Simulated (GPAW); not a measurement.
# Local fields in the response of CaSe

CaSe, cubic, space group Fm3̄m (No. 225), a = 5.912 Å. The response was computed with PBE in GPAW, with local fields in the random-phase approximation (RPA), on a mesh of 10 × 10 × 10 k-points, with Lorentzian lines of 0.30 eV full width, widened afterwards by a Gaussian of 0.44 eV to dampen the ripples of the k-mesh.

An outer field makes the electrons answer unevenly within the cell, and that unevenness acts back on them. Leaving it out gives the dashed curve.

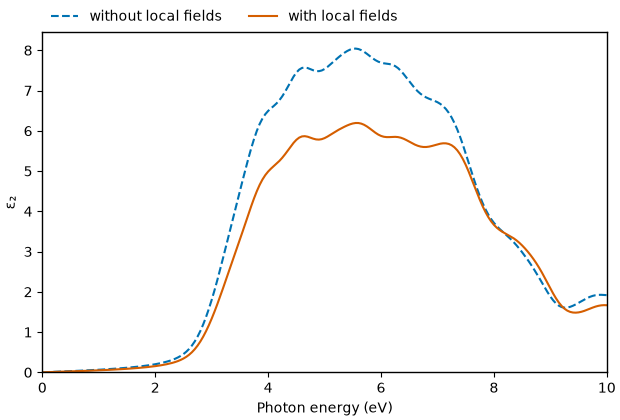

Local fields take the electrons' dielectric constant ε∞ from 6.06 to 5.15, a change of −14.9 %. Over the range shown they shrink the area under ε₂ by 18 %. The tallest peak of ε₂ stays near 5.6 eV while its height goes from 8.04 to 6.19.

Small bumps, above all near the onset, can be left over from the k-mesh. The attraction between electron and hole is left out; it would move strength to lower energies. The smallest gap of all, 2.04 eV on the mesh, is indirect; the weak absorption that sets in there needs phonons and is missing here. PBE as a rule gives too small gaps, so direct absorption probably starts at a higher energy in the real crystal.

Wall times in the study that this comes from, which may hold more runs than are used here (GPAW, PBE, CaSe, 2 atoms, cutoff 500 eV), all on 1 thread of Arm Neoverse V1, shared host:

| run | k-mesh | local-field cutoff | wall time |
| --- | --- | --- | --- |
| SCF | 7×7×7 | – | 7 s |
| states at fixed density | 10×10×10 | – | 65 s |
| dielectric function | 10×10×10 | 50 eV | 10 s |

Each time is that of one step. Some steps read the files of earlier runs, which need not all be listed here.
